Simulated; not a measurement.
# Which axis? Three views of NiH₂O₂

NiH₂O₂, trigonal, space group P3̄m1 (No. 164); a = 3.120 Å and c = 4.382 Å. This is the relaxed structure, by PBEsol.

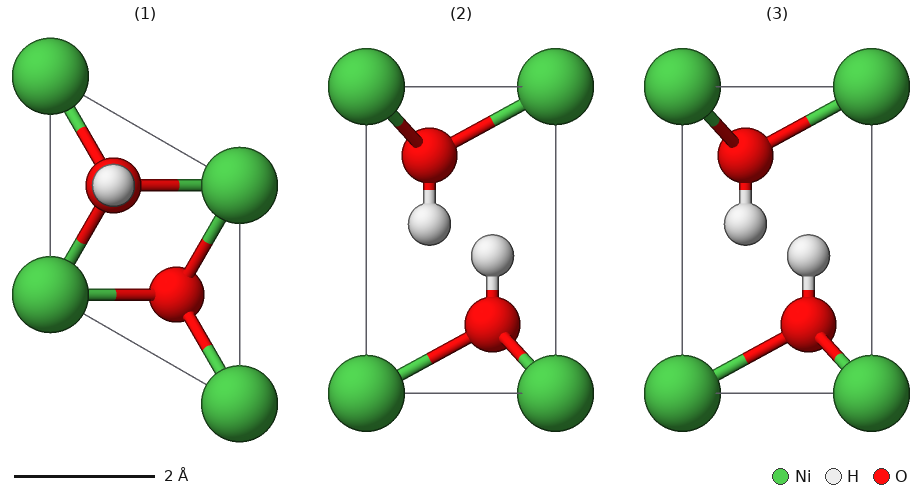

## Exercises

1. Which panel looks down c?

## Answers

1. Panel (1). Down c the outline of a hexagonal cell is a rhombus with angles of 60° and 120°, 3.12 Å on a side. The other two show rectangles of 2.70 by 4.38 Å, since a and b make an angle of 120° and so one of them is seen foreshortened.

Atoms that lie behind one another merge in such a view: the 12 balls drawn show at 8 places down a, 8 places down b and 6 places down c.

Cost of the run (cell relaxation, PBEsol, spin-polarised, NiH2O2, 5 atoms, k-mesh 9×9×8, cutoff 420 eV): 17 s of wall time on 8 threads of Arm Neoverse V1, shared host.
